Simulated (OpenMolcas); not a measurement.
# Run report: Cr²⁺, multiconfigurational calculation

- system: Cr²⁺, among 5 point charges of −0.98 e at 2.06 Å, trigonal bipyramid (D3h), axial distortion 1.17, whose field is part of the energies.
- method: state-averaged SS-CASPT2, IPEA shift 0.25, imaginary shift 0.1 hartree, closed shells 3s 3p correlated, active space 4 electrons in the shell 3d, basis ANO-RCC-VDZP, DKH2 scalar Hamiltonian, spin-orbit coupling by RASSI with atomic mean-field integrals (OpenMolcas)

Input file:
```
&GATEWAY
Coord
1

Cr 0.0 0.0 0.0
Basis=ANO-RCC-VDZP
Group=NoSym
NoMove
AngMom=0.0 0.0 0.0
AMFI
XField
5 Angstrom 0
2.060000 0.000000 0.000000 -0.980000
-1.030000 1.784012 0.000000 -0.980000
-1.030000 -1.784012 0.000000 -0.980000
0.000000 0.000000 2.410200 -0.980000
0.000000 0.000000 -2.410200 -0.980000
&SEWARD
&RASSCF
FileOrb=start.orb
Symmetry=1
Spin=5
nActEl=4 0 0
Inactive=9
Ras2=5
CIRoot=5 5 1
SDav=5
CIMx=300
Iter=120 100
PrWF=0.3
OrbListing=Nothing
MaxOrb=0
>>> COPY $Project.JobIph JOB001
&RASSCF
FileOrb=start.orb
Symmetry=1
Spin=3
nActEl=4 0 0
Inactive=9
Ras2=5
CIRoot=45 45 1
SDav=45
CIMx=300
Iter=120 100
PrWF=0.3
OrbListing=Nothing
MaxOrb=0
>>> COPY $Project.JobIph JOB002
&RASSCF
FileOrb=start.orb
Symmetry=1
Spin=1
nActEl=4 0 0
Inactive=9
Ras2=5
CIRoot=50 50 1
SDav=50
CIMx=300
Iter=120 100
PrWF=0.3
OrbListing=Nothing
MaxOrb=0
>>> COPY $Project.JobIph JOB003
&RASSI
NrOfJobIphs=3 5 45 50
1 2 3 4 5
1 2 3 4 5 6 7 8 9 10 11 12 13 14 15 16 17 18 19 20 21 22 23 24 25 26 27
28 29 30 31 32 33 34 35 36 37 38 39 40 41 42 43 44 45
1 2 3 4 5 6 7 8 9 10 11 12 13 14 15 16 17 18 19 20 21 22 23 24 25 26 27
28 29 30 31 32 33 34 35 36 37 38 39 40 41 42 43 44 45 46 47 48 49 50
IphNames
JOB001
JOB002
JOB003
EJob
SpinOrbit
DIPRint=1.0
SOCoupling=1000.0
Subsets=2
Property=9
'ANGMOM' 1 'ANGMOM' 2 'ANGMOM' 3 'MLTPL  1' 1 'MLTPL  1' 2 'MLTPL  1' 3
'AMFI' 1 'AMFI' 2 'AMFI' 3
SOProperty=3
'ANGMOM' 1 'ANGMOM' 2 'ANGMOM' 3
>>> COPY JOB001 $Project.JobIph
&CASPT2
Multistate=5 1 2 3 4 5
NoMult
Frozen=5
IPEA=0.25
Imaginary=0.1
MaxIter=60
WThr=0.0 0.3 0.05
PrWF=0.5
NoMix
>>> COPY JOB002 $Project.JobIph
&CASPT2
Multistate=45 1 2 3 4 5 6 7 8 9 10 11 12 13 14 15 16 17 18 19 20 21 22
23 24 25 26 27 28 29 30 31 32 33 34 35 36 37 38 39 40 41 42 43 44 45
NoMult
Frozen=5
IPEA=0.25
Imaginary=0.1
MaxIter=60
WThr=0.0 0.3 0.05
PrWF=0.5
NoMix
>>> COPY JOB003 $Project.JobIph
&CASPT2
Multistate=50 1 2 3 4 5 6 7 8 9 10 11 12 13 14 15 16 17 18 19 20 21 22
23 24 25 26 27 28 29 30 31 32 33 34 35 36 37 38 39 40 41 42 43 44 45 46
47 48 49 50
NoMult
Frozen=5
IPEA=0.25
Imaginary=0.1
MaxIter=60
WThr=0.0 0.3 0.05
PrWF=0.5
NoMix
```

The file start.orb holds starting orbitals from an earlier step. A driver script formed the levels outside the program, from RASSI's spin-orbit matrix and the CASPT2 energies (for multi-state variants, the effective Hamiltonian), averaged over the components of each term or state. The log and the time are those of the CASPT2 step.

Hardware: 1 thread of Arm Neoverse V1, 24 GiB of memory available, shared host.

Run as:
```bash
OMP_NUM_THREADS=1 MOLCAS_MEM=1689 MOLCAS_PROJECT=a pymolcas a.inp > a.log  # once for each step of the input, in one work folder
```

The program's output (extracts):
```
--- CASPT2 ---
Orbital specifications:
      -----------------------

      Symmetry species                           1
                                                 a
      Frozen orbitals                            5
      Inactive orbitals                          4
      Active orbitals                            5
      Secondary orbitals                        20
      Deleted orbitals                           0
      Number of basis functions                 34
Type of calculation                        SS-CASPT2
      Fock operator                              state-specific
      IPEA shift                                 0.25
      Real shift                                 0.00
      Imaginary shift                            0.10
      The input orbitals will be transformed to quasi-canonical
Reference energy:       -1051.2355599093
      E2 (Non-variational):      -0.3009786983
      Shift correction:          -0.0001261023
      E2 (Variational):          -0.3011048005
      Total energy:           -1051.5366647098
      Residual norm:              0.0000001104
      Reference weight:           0.94757
      Contributions to the CASPT2 correlation energy
      Active & Virtual Only:         -0.0433050030
      One Inactive Excited:          -0.1420869300
      Two Inactive Excited:          -0.1155867653
Reference energy:       -1051.2337321129
      E2 (Non-variational):      -0.3001181391
      Shift correction:          -0.0001273861
      E2 (Variational):          -0.3002455251
      Total energy:           -1051.5339776380
      Residual norm:              0.0000001406
      Reference weight:           0.94788
      Contributions to the CASPT2 correlation energy
      Active & Virtual Only:         -0.0427883569
      One Inactive Excited:          -0.1419707083
      Two Inactive Excited:          -0.1153590738
::    CASPT2 Root  1     Total energy:  -1051.53666471
::    CASPT2 Root  2     Total energy:  -1051.53397764
::    CASPT2 Root  3     Total energy:  -1051.53506468
::    CASPT2 Root  4     Total energy:  -1051.52723325
::    CASPT2 Root  5     Total energy:  -1051.52723355
--- CASPT2 ---
Orbital specifications:
      -----------------------

      Symmetry species                           1
                                                 a
      Frozen orbitals                            5
      Inactive orbitals                          4
      Active orbitals                            5
      Secondary orbitals                        20
      Deleted orbitals                           0
      Number of basis functions                 34
Type of calculation                        SS-CASPT2
      Fock operator                              state-specific
      IPEA shift                                 0.25
      Real shift                                 0.00
      Imaginary shift                            0.10
      The input orbitals will be transformed to quasi-canonical
Reference energy:       -1051.1500581168
      E2 (Non-variational):      -0.3065647119
      Shift correction:          -0.0001578213
      E2 (Variational):          -0.3067225332
      Total energy:           -1051.4567806500
      Residual norm:              0.0000005971
      Reference weight:           0.94519
      Contributions to the CASPT2 correlation energy
      Active & Virtual Only:         -0.0456667688
      One Inactive Excited:          -0.1483388783
      Two Inactive Excited:          -0.1125590648
Reference energy:       -1051.1499364879
      E2 (Non-variational):      -0.3066946205
      Shift correction:          -0.0001721216
      E2 (Variational):          -0.3068667421
      Total energy:           -1051.4568032299
      Residual norm:              0.0000006002
      Reference weight:           0.94485
      Contributions to the CASPT2 correlation energy
      Active & Virtual Only:         -0.0457979630
      One Inactive Excited:          -0.1483452796
      Two Inactive Excited:          -0.1125513779
::    CASPT2 Root  1     Total energy:  -1051.45678065
::    CASPT2 Root  2     Total energy:  -1051.45680323
::    CASPT2 Root  3     Total energy:  -1051.45617178
::    CASPT2 Root  4     Total energy:  -1051.45598489
::    CASPT2 Root  5     Total energy:  -1051.45622573
::    CASPT2 Root  6     Total energy:  -1051.45622496
::    CASPT2 Root  7     Total energy:  -1051.45347440
::    CASPT2 Root  8     Total energy:  -1051.45347030
::    CASPT2 Root  9     Total energy:  -1051.45429815
::    CASPT2 Root 10     Total energy:  -1051.44777367
::    CASPT2 Root 11     Total energy:  -1051.44777040
::    CASPT2 Root 12     Total energy:  -1051.45582941
::    CASPT2 Root 13     Total energy:  -1051.44975201
::    CASPT2 Root 14     Total energy:  -1051.44973249
::    CASPT2 Root 15     Total energy:  -1051.44996809
::    CASPT2 Root 16     Total energy:  -1051.44982588
::    CASPT2 Root 17     Total energy:  -1051.44310124
::    CASPT2 Root 18     Total energy:  -1051.44550564
::    CASPT2 Root 19     Total energy:  -1051.44550689
::    CASPT2 Root 20     Total energy:  -1051.44319137
::    CASPT2 Root 21     Total energy:  -1051.43951560
::    CASPT2 Root 22     Total energy:  -1051.44041773
::    CASPT2 Root 23     Total energy:  -1051.44034587
::    CASPT2 Root 24     Total energy:  -1051.43023073
::    CASPT2 Root 25     Total energy:  -1051.43473004
::    CASPT2 Root 26     Total energy:  -1051.43472655
::    CASPT2 Root 27     Total energy:  -1051.43224696
::    CASPT2 Root 28     Total energy:  -1051.43218145
::    CASPT2 Root 29     Total energy:  -1051.42932015
::    CASPT2 Root 30     Total energy:  -1051.42933762
--- CASPT2 ---
Orbital specifications:
      -----------------------

      Symmetry species                           1
                                                 a
      Frozen orbitals                            5
      Inactive orbitals                          4
      Active orbitals                            5
      Secondary orbitals                        20
      Deleted orbitals                           0
      Number of basis functions                 34
Type of calculation                        SS-CASPT2
      Fock operator                              state-specific
      IPEA shift                                 0.25
      Real shift                                 0.00
      Imaginary shift                            0.10
      The input orbitals will be transformed to quasi-canonical
Reference energy:       -1051.1079026721
      E2 (Non-variational):      -0.3092464392
      Shift correction:          -0.0001469032
      E2 (Variational):          -0.3093933424
      Total energy:           -1051.4172960145
      Residual norm:              0.0000003285
      Reference weight:           0.94455
      Contributions to the CASPT2 correlation energy
      Active & Virtual Only:         -0.0459143096
      One Inactive Excited:          -0.1529639109
      Two Inactive Excited:          -0.1103682188
Reference energy:       -1051.1059386686
      E2 (Non-variational):      -0.3099138215
      Shift correction:          -0.0001549622
      E2 (Variational):          -0.3100687837
      Total energy:           -1051.4160074523
      Residual norm:              0.0000004408
      Reference weight:           0.94407
      Contributions to the CASPT2 correlation energy
      Active & Virtual Only:         -0.0459238017
      One Inactive Excited:          -0.1539927095
      Two Inactive Excited:          -0.1099973103
::    CASPT2 Root  1     Total energy:  -1051.41729601
::    CASPT2 Root  2     Total energy:  -1051.41600745
::    CASPT2 Root  3     Total energy:  -1051.41602140
::    CASPT2 Root  4     Total energy:  -1051.41612346
::    CASPT2 Root  5     Total energy:  -1051.41591931
::    CASPT2 Root  6     Total energy:  -1051.42190602
::    CASPT2 Root  7     Total energy:  -1051.42187867
::    CASPT2 Root  8     Total energy:  -1051.41194095
::    CASPT2 Root  9     Total energy:  -1051.41188898
::    CASPT2 Root 10     Total energy:  -1051.41689443
::    CASPT2 Root 11     Total energy:  -1051.41681809
::    CASPT2 Root 12     Total energy:  -1051.41878984
::    CASPT2 Root 13     Total energy:  -1051.41890172
::    CASPT2 Root 14     Total energy:  -1051.40702913
::    CASPT2 Root 15     Total energy:  -1051.40702359
::    CASPT2 Root 16     Total energy:  -1051.40848333
::    CASPT2 Root 17     Total energy:  -1051.40837663
::    CASPT2 Root 18     Total energy:  -1051.41086546
::    CASPT2 Root 19     Total energy:  -1051.41086395
::    CASPT2 Root 20     Total energy:  -1051.41296090
::    CASPT2 Root 21     Total energy:  -1051.39391794
::    CASPT2 Root 22     Total energy:  -1051.39410134
::    CASPT2 Root 23     Total energy:  -1051.40181023
::    CASPT2 Root 24     Total energy:  -1051.39309360
::    CASPT2 Root 25     Total energy:  -1051.38356442
::    CASPT2 Root 26     Total energy:  -1051.38356957
::    CASPT2 Root 27     Total energy:  -1051.37658153
::    CASPT2 Root 28     Total energy:  -1051.37658311
::    CASPT2 Root 29     Total energy:  -1051.36266867
::    CASPT2 Root 30     Total energy:  -1051.36025918
```

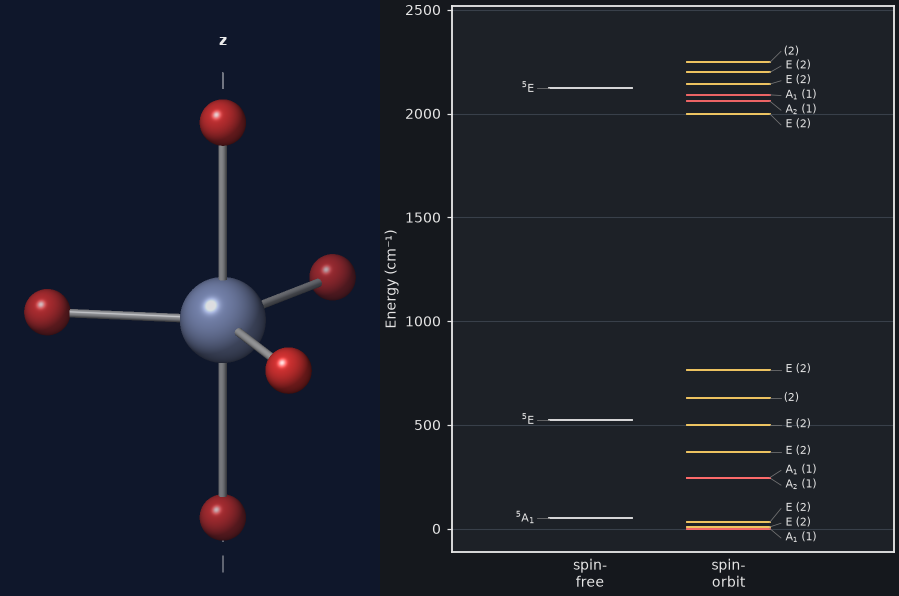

**Figure 1.** Cr²⁺ (3d⁴) among 5 point charges of −0.98 e at 2.06 Å, arranged as: trigonal bipyramid (D3h), axial distortion 1.17, with its levels. Labels give the representation in O, Td, D4 or D3 as the site allows (double group for half-integer spin) where it could be assigned and, in brackets, the degeneracy; spin-free states, where drawn, share the zero of the spin-orbit levels. The ground level is A₁, non-degenerate, 100 % from states of spin multiplicity 5. The next level lies at 8.5 cm⁻¹ (E). The lowest spin-free state is ⁵A₁, from the free-ion D term; of the same spin there follow at 470 cm⁻¹ (⁵E) and 2,070 cm⁻¹ (⁵E) above it.

Results in brief:

- outcome: converged; degenerate states are split by up to 239 cm⁻¹
- energy of the lowest spin-free term: −1051.53666 hartree
- energy of the lowest spin-orbit level: −1051.53690 hartree
- CASPT2 correlation energy: −0.3011 hartree
- largest spread among components of a term: 238.6 cm⁻¹
- lowest reference weight: 0.927
- wall time: 9.4 s

Remarks:

The components of ⁵E, which symmetry makes degenerate, are split by 239 cm⁻¹ in CASPT2, and those of 1 more by over 50 cm⁻¹. This is an artefact; the levels of such states rest on averages and are uncertain by about as much. Caveats: point charges lack covalency, field too small at true ligand charges; small active space favours high spin, ground spin may be wrong.
